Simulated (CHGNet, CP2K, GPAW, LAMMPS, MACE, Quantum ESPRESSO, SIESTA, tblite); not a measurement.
# Running glassy 67P2O5-33MgO (mol %) (80 atoms) with SIESTA

Wanted: SIESTA inputs and outputs for glassy 67P2O5-33MgO (mol %) (80 atoms), checked against a plane-wave reference.

Calculated with SIESTA 5.4.2; the method is named at each step.

## (1) The structure

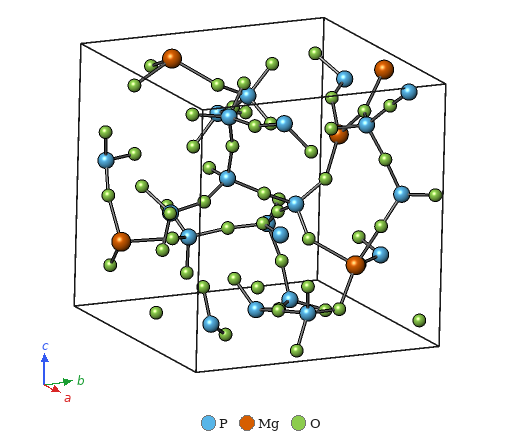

The cell as given, slightly off an axis (phosphorus blue, magnesium orange, oxygen green). Bonds to atoms that aren't drawn are left out.

The cell holds 80 atoms: 20 P, 5 Mg and 55 O. Cell: a = 10.514 Å, b = 10.514 Å, c = 10.514 Å, α = 90.0°, β = 90.0°, γ = 90.0°. 80 atoms (20 P, 5 Mg, 55 O) placed at random at 2.32 g/cm³, melted at 4000 K for 10 ps at fixed volume with the Morse and Coulomb pair potential with partial charges (Pedone, Malavasi, Menziani, Cormack and Segre, J. Phys. Chem. B 110, 11780 (2006)). Quenched from 4000 K to 300 K at 25 K/ps and fixed volume, held 5 ps.

The yardstick, on the same geometry:

```
method                                           : Kohn-Sham DFT, PBE, SSSP efficiency 1.3.0 pseudopotentials, plane waves (Quantum ESPRESSO 7.5); sssp-pbe-1.3.0-efficiency, cutoffs 60/480 Ry, Γ point
r.m.s. force component                           : 1.479 eV/Å
longest force                                    : 6.598 eV/Å
pressure                                         : 2.266 GPa
gap (highest filled to lowest empty level) : 1.154 eV
time                                             : 4.8 min on 2 MPI ranks of Arm Neoverse V1, shared host
CPU time                                         : 9.6 min
```

## (2) PBE, DZP, shift 0.01 Ry, mesh 500 Ry

Method: Kohn-Sham DFT, PBE, PseudoDojo 0.4.1 norm-conserving pseudopotentials (converted to PSML), numerical atomic orbitals (DZP), diagonalisation.

The .psml files are PseudoDojo norm-conserving potentials that we converted to this format, checked against plane waves on the same files for H, C, O, Si, Ge and Ca alone.

The input, input.fdf:

```
SystemLabel cell
NumberOfAtoms 80
NumberOfSpecies 3
%block ChemicalSpeciesLabel
  1 15 P
  2 12 Mg
  3 8 O
%endblock ChemicalSpeciesLabel
LatticeConstant 1.0 Ang
%block LatticeVectors
  10.51380 0.00000 0.00000
  0.00000 10.51380 0.00000
  0.00000 0.00000 10.51380
%endblock LatticeVectors
PAO.BasisSize DZP
PAO.EnergyShift 0.01 Ry
XC.Functional GGA
XC.Authors PBE
MeshCutoff 500 Ry
%block kgrid_Monkhorst_Pack
  1 0 0 0.0
  0 1 0 0.0
  0 0 1 0.0
%endblock kgrid_Monkhorst_Pack
SolutionMethod diagon
OccupationFunction FD
ElectronicTemperature 580 K
SCF.Mixer.Method Pulay
SCF.Mixer.Weight 0.15
SCF.Mixer.History 8
SCF.Mix Hamiltonian
MaxSCFIterations 300
SCF.DM.Tolerance 1e-04
SCF.H.Tolerance 1.0e-3 eV
WriteForces T
Write.HirshfeldPop T
Write.VoronoiPop T
Write.DM F
Write.H F
XML.Write F
AtomicCoordinatesFormat Fractional
%block AtomicCoordinatesAndAtomicSpecies
  0.07919 0.07535 0.56718 1
  0.57606 0.45722 0.08684 1
  0.52913 0.34933 0.58552 1
  0.04384 0.54973 0.69074 1
  0.64198 0.29196 0.85402 1
  0.52132 0.99295 0.22851 1
  0.39870 0.68560 0.05716 1
  0.19398 0.36574 0.27574 1
  0.92547 0.37613 0.89145 1
  0.20089 0.98943 0.81809 1
  0.99037 0.85404 0.98102 1
  0.59078 0.08698 0.49529 1
  0.56360 0.61594 0.46943 1
  0.98653 0.34062 0.48698 1
  0.85401 0.52924 0.13639 1
  0.30234 0.63351 0.32798 1
  0.75683 0.80149 0.80217 1
  0.82451 0.91935 0.54322 1
  0.95186 0.08114 0.16345 1
  0.30673 0.53777 0.82552 1
  0.21529 0.26760 0.97051 2
  0.75580 0.77181 0.27015 2
  0.52781 0.98468 0.93662 2
  0.45909 0.83963 0.68679 2
  0.23456 0.06770 0.29749 2
  0.62540 0.85807 0.81646 3
  0.01039 0.68197 0.67281 3
  0.27980 0.25534 0.30318 3
  0.15745 0.04891 0.45648 3
  0.21302 0.72465 0.38892 3
  0.58727 0.33666 0.72461 3
  0.32062 0.40556 0.88333 3
  0.17388 0.37237 0.13339 3
  0.86696 0.84054 0.89923 3
  0.42463 0.61391 0.40705 3
  0.57644 0.06479 0.35275 3
  0.94952 0.94175 0.09197 3
  0.90953 0.06687 0.29608 3
  0.14046 0.03949 0.69394 3
  0.34853 0.67354 0.19321 3
  0.54669 0.06033 0.10670 3
  0.57035 0.73287 0.55631 3
  0.65304 0.62804 0.35904 3
  0.29930 0.88830 0.78098 3
  0.49481 0.01496 0.57992 3
  0.83042 0.67078 0.13179 3
  0.95336 0.99269 0.56501 3
  0.80303 0.85933 0.67601 3
  0.43369 0.81593 0.01303 3
  0.78913 0.32471 0.85307 3
  0.50897 0.58597 0.05925 3
  0.02560 0.27814 0.89350 3
  0.09339 0.09658 0.16979 3
  0.03250 0.21683 0.56629 3
  0.38458 0.97100 0.26371 3
  0.58054 0.22971 0.52138 3
[... 20 atom lines left out ...]
  0.03547 0.45652 0.57126 3
  0.60003 0.86822 0.22528 3
  0.87668 0.18071 0.09513 3
  0.91938 0.49392 0.25760 3
%endblock AtomicCoordinatesAndAtomicSpecies
```

Launch:

```sh
OMP_NUM_THREADS=1 mpirun -np 2 siesta < input.fdf > output.txt
```

Log:

```text
Version         : 5.4.2
reinit: System Name:
reinit: System Label: cell
initatom: Reading input for the pseudopotentials and atomic orbitals ----------
Species number:   1 Atomic number:   15 Label: P
Species number:   2 Atomic number:   12 Label: Mg
Species number:   3 Atomic number:    8 Label: O
Ground state valence configuration (from tables):   3s02  3p03  3d00  4f00
Ground state valence configuration (from tables):   3s02  3p00  3d00  4f00
Ground state valence configuration (from tables):   2s02  2p04  3d00  4f00
---- Processing specs for species: P
GGA--PBE XC_GGA_X_PBE--XC_GGA_C_PBE pb
---- Processing specs for species: Mg
GGA--PBE XC_GGA_X_PBE--XC_GGA_C_PBE pb
Semicore shell(s) with  8 electrons included in the valence for Mg
---- Processing specs for species: O
GGA--PBE XC_GGA_X_PBE--XC_GGA_C_PBE pb
Semicore shell(s): 2s 2p
Fallback to non-perturbative polarization scheme for Mg
Please see the manual if this is not desired in principle
P pseudopotential only contains V_ls up to l=2 -- lmxkb reset.
Mg pseudopotential only contains V_ls up to l=1 -- lmxkb reset.
O pseudopotential only contains V_ls up to l=2 -- lmxkb reset.
Using PAO.SplitTailNorm
%block ChemicalSpeciesLabel
    1   15 P                       # Species index, atomic number, species label
    2   12 Mg                      # Species index, atomic number, species label
    3    8 O                       # Species index, atomic number, species label
%endblock ChemicalSpeciesLabel
%block PAO.Basis                 # Define Basis set
P                     2                    # Species label, number of l-shells
 n=3   0   2                         # n, l, Nzeta
   4.859      3.414
   1.000      1.000
 n=3   1   2 P   1                   # n, l, Nzeta, Polarization, NzetaPol
   6.081      4.321
[...]
Mg                    4                    # Species label, number of l-shells
 n=2   0   1                         # n, l, Nzeta
   2.332
   1.000
 n=3   0   2                         # n, l, Nzeta
[...]
n=2   1   1                         # n, l, Nzeta
   2.593
   1.000
 n=3   1   1                         # n, l, Nzeta
   7.124
   1.000
O                     2                    # Species label, number of l-shells
 n=2   0   2                         # n, l, Nzeta
[...]
n=2   1   2 P   1                   # n, l, Nzeta, Polarization, NzetaPol
   4.300      2.782
   1.000      1.000
%endblock PAO.Basis
coor:   Atomic-coordinates input format  =     Fractional
siesta: System type = bulk
initatomlists: Number of atoms, orbitals, and projectors:     80  1020  1115
siesta: ******************** Simulation parameters ****************************
Total number of electrons:   480.000000
Total ionic charge:   480.000000
 Kpoints in:            1 . Kpoints trimmed:            1
siesta: k-grid: Number of k-points = 1
siesta: k-points from Monkhorst-Pack grid
siesta: k-cutoff (effective) =     5.257 Ang
siesta: k-point supercell and displacements
siesta: k-grid:     1     0     0      0.000
siesta: k-grid:     0     1     0      0.000
siesta: k-grid:     0     0     1      0.000
                     ====================================
                        Single-point calculation
                     ====================================
outcell: Unit cell vectors (Ang):
       10.513800    0.000000    0.000000
        0.000000   10.513800    0.000000
        0.000000    0.000000   10.513800
outcell: Cell vector modules (Ang)   :   10.513800   10.513800   10.513800
outcell: Cell angles (23,13,12) (deg):     90.0000     90.0000     90.0000
outcell: Cell volume (Ang**3)        :   1162.1954
Gamma-point calculation with multiply-connected orbital pairs
Gamma-point calculation with multiply-connected orbital pairs
Folding of H and S implicitly performed
Folding of H and S implicitly performed
new_DM -- step:     1
Initializing Density Matrix...
Attempting to read DM from file... Failed...
DM filled with atomic data:
InitMesh: MESH = 144 x 144 x 144 = 2985984
InitMesh: Mesh cutoff (required, used) =   500.000   518.451 Ry
stepf: Fermi-Dirac step function
        iscf     Eharris(eV)        E_KS(eV)     FreeEng(eV)     dDmax    Ef(eV) dHmax(eV)
   scf:    1   -36210.296556   -36509.740554   -36509.740554  1.797344 -6.371294 13.337095
   scf:    2   -36594.947770   -36556.031525   -36556.031525  0.108277 -4.024296  8.732456
   scf:    3   -36591.005417   -36583.604566   -36583.604566  0.151955 -3.250600  3.877659
[...]
scf:   13   -36585.046286   -36585.046301   -36585.048602  0.000114 -3.169503  0.000456
   scf:   14   -36585.046305   -36585.046303   -36585.048602  0.000029 -3.169513  0.000283
SCF Convergence by DM+H criterion
max |DM_out - DM_in|         :     0.0000292713
max |H_out - H_in|      (eV) :     0.0002831915
SCF cycle converged after 14 iterations
Using DM_out to compute the final energy and forces
siesta: E_KS(eV) =           -36585.0463
siesta: E_KS - E_eggbox =    -36585.0463
siesta: Atomic forces (eV/Ang):
     1   -2.008218    0.654693   -2.385572
     2   -1.830579   -1.082163    3.144788
     3   -6.382743    2.844857    1.553245
[...]
79   -0.416399    0.265916   -1.977848
    80   -0.234551   -0.739785   -0.923969
----------------------------------------
   Tot    0.034536    0.056226    0.113334
----------------------------------------
   Max    6.419126
   Res    1.649623    sqrt( Sum f_i^2 / 3N )
----------------------------------------
   Max    6.419126    constrained
Stress tensor Voigt[x,y,z,yz,xz,xy] (kbar):      -44.07      -28.18      -44.70        5.90       -1.86        0.72
(Free)E + p*V (eV/cell)   -36556.7707
Target enthalpy (eV/cell)   -36585.0486
siesta: Program's energy decomposition (eV):
siesta: Ebs     =     -8705.310550
siesta: Eions   =     53161.965012
siesta: Ena     =      7898.734306
siesta: Ekin    =     23144.581642
siesta: Enl     =     -6035.285438
siesta: DEna    =        98.662734
siesta: DUscf   =        41.816499
siesta: Ex      =     -8000.273174
siesta: Ec      =      -571.317861
siesta: Exc     =     -8571.591035
siesta: Eharris =    -36585.046305
siesta: Etot    =    -36585.046303
siesta: FreeEng =    -36585.048602
siesta: Final energy (eV):
siesta:  Band Struct. =   -8705.310550
siesta:       Kinetic =   23144.581642
siesta:       Hartree =   15516.306535
siesta:         Exch. =   -8000.273174
siesta:         Corr. =    -571.317861
siesta:   Exch.-corr. =   -8571.591035
siesta:  Ion-electron =  -53118.023574
siesta:       Ion-ion =  -13556.319872
siesta:         Total =  -36585.046303
siesta:         Fermi =      -3.169513
siesta: Stress tensor (static) (eV/Ang**3):
siesta:    -0.027507    0.000449   -0.001159
siesta:     0.000449   -0.017586    0.003680
siesta:    -0.001159    0.003680   -0.027901
siesta: Cell volume =       1162.195351 Ang**3
siesta: Pressure (static):
siesta:                Solid            Molecule  Units
siesta:           0.00026500          0.00059742  Ry/Bohr**3
siesta:           0.02433148          0.05485252  eV/Ang**3
siesta:          38.98332254         87.88342807  kBar
    Orbital volume contribution        =          24.180721 eV
    (Free)E + p_basis*V_orbitals       =      -36560.867881 eV
    (Free)Eharris+ p_basis*V_orbitals  =      -36560.867883 eV
Hirshfeld Atomic Populations:
Atom #   charge [q] valence [e]  Species
     1     0.511236    4.488764  P
     2     0.438795    4.561205  P
     3     0.479788    4.520212  P
[...]
21     0.569083    9.430917  Mg
    22     0.523545    9.476455  Mg
    23     0.601347    9.398653  Mg
[...]
26    -0.244949    6.244949  O
    27    -0.280624    6.280624  O
    28    -0.290809    6.290809  O
[...]
--------------------
 Total     0.000002
Voronoi Atomic Populations:
Atom #   charge [q] valence [e]  Species
[...]
19     0.441599    4.558401  P
    20     0.529681    4.470319  P
[...]
24     0.637031    9.362969  Mg
    25     0.532003    9.467997  Mg
[...]
79    -0.508722    6.508722  O
    80    -0.387169    6.387169  O
--------------------
 Total     0.000004
```

Banners, paths, timers and routine set-up lines are dropped from the logs unmarked, and long logs keep their key lines alone; longer cuts are marked.

Compared with the plane-wave run:

```
r.m.s. force component                           : 1.65 eV/Å
r.m.s. difference of force components            : 285 meV/Å
longest difference of force vectors              : 1114 meV/Å
force difference over r.m.s. force               : 19.27 %
slope of forces against the reference's          : 1.104
correlation of force components                  : 0.9893
gap (highest filled to lowest empty level) : 0.6473 eV
gap difference                                   : -0.5066 eV
pressure                                         : 3.898 GPa
pressure difference                              : 1.632 GPa
```

Length of the force difference by element (eV/Å):

```
element  atoms  mean  most
     Mg      5  0.20  0.29
      O     55  0.44   1.1
      P     20  0.48   1.1
```

Levels nearest the highest filled one (eV from it): -2.84, -2.80, -2.74, -2.51, -2.46, -2.44, -2.41, -2.10, -1.88, -1.27, -0.76, 0.00, 0.65, 1.40, 1.73, 1.88, 2.07, 2.23, 2.62, 2.79, 2.84, 3.05, 3.11, 3.12.

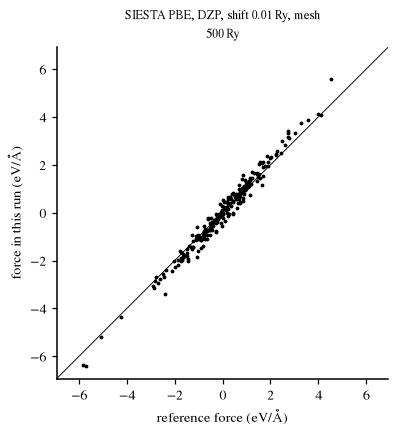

Force components against those of the reference; the line marks equality.

Local excerpt of 10 atoms (numbers count through the whole input) about P19, whose charge lies farthest from its element's mean; x, y, z are measured from there.

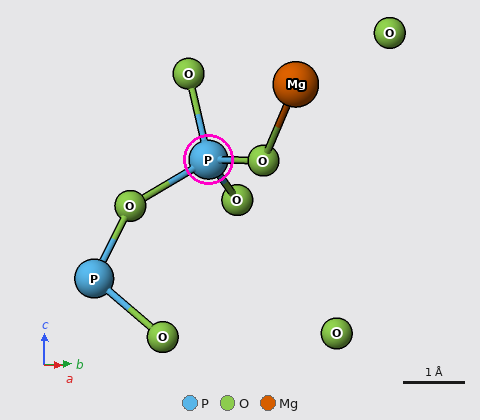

The atoms of the table, within 3.6 Å (arrows a, b, c point along x, y, z); some may hide others; the central atom is ringed.

```
atom      x      y      z  distance (Å)  Hirshfeld charge (e)     Fx     Fy  Fz (eV/Å)
 P19   0.00   0.00   0.00          0.00                  0.22  -1.86   3.43       0.87
 O38  -0.45  -0.15   1.39          1.47                 -0.42  -1.73  -1.83       3.33
 O79  -0.79   1.05  -0.72          1.50                 -0.41  -0.42   0.27      -1.98
 O53   1.49   0.16   0.07          1.50                 -0.34   5.59   0.66      -0.81
 O37  -0.02  -1.47  -0.75          1.65                 -0.13  -0.83  -2.25      -1.20
 P11   0.40  -2.39  -1.92          3.09                  0.40  -0.24  -1.50       2.39
Mg25   2.97  -0.14   1.41          3.29                  0.49  -0.73   0.92      -1.69
 O71   1.45  -1.68  -2.83          3.60                 -0.12   1.46   2.41      -2.45
 O52   0.78   2.07  -2.84          3.60                 -0.25   1.36  -1.10      -0.09
 O72   1.27   2.67   2.14          3.65                 -0.09  -0.47   0.58       0.15
```

Forces lie 19 % from the reference's.

## (3) RPBE, PBE potentials, DZP, shift 0.01 Ry, mesh 500 Ry

Method: Kohn-Sham DFT, RPBE, PseudoDojo 0.4.1 norm-conserving pseudopotentials (converted to PSML), numerical atomic orbitals (DZP), diagonalisation.

Edit input.fdf of step 2 so:

```diff
@@ -17,3 +17,3 @@
 XC.Functional GGA
-XC.Authors PBE
+XC.Authors RPBE
 MeshCutoff 500 Ry
```

Log:

```text
Version         : 5.4.2
reinit: System Name:
reinit: System Label: cell
initatom: Reading input for the pseudopotentials and atomic orbitals ----------
Species number:   1 Atomic number:   15 Label: P
Species number:   2 Atomic number:   12 Label: Mg
Species number:   3 Atomic number:    8 Label: O
Ground state valence configuration (from tables):   3s02  3p03  3d00  4f00
[... lines left out ...]
SCF Convergence by DM+H criterion
[... lines left out ...]
SCF cycle converged after 14 iterations
[... lines left out ...]
   Max    6.433572
[... lines left out ...]
   Max    6.433572    constrained
Stress tensor Voigt[x,y,z,yz,xz,xy] (kbar):      -60.04      -44.55      -61.69        5.60       -1.39        0.54
[... lines left out ...]
siesta: FreeEng =    -36619.741051
[... lines left out ...]
siesta:         Fermi =      -2.993167
[... lines left out ...]
siesta:          55.42637917        106.09395558  kBar
[... lines left out ...]
    (Free)E + p_basis*V_orbitals       =      -36595.454789 eV
    (Free)Eharris+ p_basis*V_orbitals  =      -36595.454790 eV
Hirshfeld Atomic Populations:
Atom #   charge [q] valence [e]  Species
     1     0.513318    4.486682  P
     2     0.440979    4.559021  P
     3     0.482342    4.517658  P
[...]
21     0.575044    9.424956  Mg
    22     0.527966    9.472034  Mg
    23     0.607315    9.392685  Mg
[...]
26    -0.247500    6.247500  O
    27    -0.281158    6.281158  O
    28    -0.292026    6.292026  O
[...]
--------------------
 Total     0.000010
Voronoi Atomic Populations:
Atom #   charge [q] valence [e]  Species
[...]
19     0.442395    4.557605  P
    20     0.531023    4.468977  P
[...]
24     0.637158    9.362842  Mg
    25     0.529400    9.470600  Mg
[...]
79    -0.511782    6.511782  O
    80    -0.387965    6.387965  O
--------------------
 Total     0.000011
```

Against the reference:

| Item | Value |
| --- | --- |
| r.m.s. force component | 1.66 eV/Å |
| r.m.s. difference of force components | 286.3 meV/Å |
| longest difference of force vectors | 1111 meV/Å |
| force difference over r.m.s. force | 19.36 % |
| slope of forces against the reference's | 1.111 |
| correlation of force components | 0.99 |
| gap (highest filled to lowest empty level) | 0.6707 eV |
| gap difference | -0.4832 eV |
| pressure | 5.543 GPa |
| pressure difference | 3.277 GPa |

Against the first run (19 %), the force difference from the reference is 19 %; the model has changed, so this is no error of the program alone.

## (4) Side by side

Differences are against the plane-wave reference, forces as r.m.s. over components; share is that over the reference's r.m.s. force, slope the least-squares factor from reference forces to these. Total energies of different programs have different zeros and aren't compared.

```csv
run,"Δ force, r.m.s. (meV/Å)",share (%),slope,Δ pressure (GPa),Δ gap (eV),cores,CPU time,memory (GiB)
reference,-,-,-,-,-,2,9.6 min,3.5
"SIESTA PBE, DZP, shift 0.01 Ry, mesh 500 Ry",285,19.3,1.104,1.63,-0.507,2,-,-
"SIESTA RPBE, PBE potentials, DZP, shift 0.01 Ry, mesh 500 Ry",286,19.4,1.111,3.28,-0.483,2,-,-
```

CPU time is summed over cores on a shared host, where runs went side by side, so it is rough. Memory under MPI is the largest rank's times the ranks.

## (5) What came out

```
nearest in forces : a tie at 19 % of 2 runs: SIESTA PBE, DZP, shift 0.01 Ry, mesh 500 Ry; SIESTA RPBE, PBE potentials, DZP, shift 0.01 Ry, mesh 500 Ry
```

In words: The PBE run in local orbitals differs by 19 % (SIESTA PBE, DZP, shift 0.01 Ry, mesh 500 Ry); basis, grid and potentials can all enter. Rows with another functional or a dispersion term differ by 19 % (SIESTA RPBE, PBE potentials, DZP, shift 0.01 Ry, mesh 500 Ry), which mixes the change of model with differences of basis and potentials, some of them made for another functional. Of the electronic-structure runs, SIESTA PBE, DZP, shift 0.01 Ry, mesh 500 Ry is among the nearest, at 19 %; its pressure misses by +1.6 GPa. SIESTA PBE, DZP, shift 0.01 Ry, mesh 500 Ry stiffens the forces by a factor of 1.10 while following their directions (correlation 0.989); the slopes of the 2 SIESTA runs lie between 1.10 and 1.11. At the same functional, the gap of SIESTA PBE, DZP, shift 0.01 Ry, mesh 500 Ry lies 0.51 eV below the reference's 1.15 eV. In pressure, SIESTA PBE, DZP, shift 0.01 Ry, mesh 500 Ry misses by +1.6 GPa, at the same functional. The potentials hold different valence shells: 440 electrons in the reference, 480 in SIESTA; this bears on differences. The reference's pressure holds the uncorrected Pulay stress of its 60 Ry basis, so small pressure differences, and their order, may be the reference's own error. In our tests on small cells the SSSP efficiency potentials stood apart from two norm-conserving sets, for C–F bonds most and for P–O bonds less, so differences between them and other runs here needn't be the other run's error. The quench rate of 25 K/ps is many orders above laboratory rates, so the cell is likely richer in defects and strain than a real sample. The network of bonds at the start is that of the classical potential that made the cell, and needn't be the one that DFT or experiment would give. The electronic-structure runs sample only Γ, in a cell whose shortest periodic width is 11 Å.

[Also dropped from logs without a mark: logging warnings of Python, and SIESTA's first energy breakdown and zero terms.]

[Logs are printed without paths, hosts, clocks, repeated set-up lines and the standing remarks that a program may print on its own settings, such as how far it seeks lower states.]

[Hosts, paths, dates, database ids (printed as entryN), source tags and the programs' standing remarks are cut or masked in the printed files.]
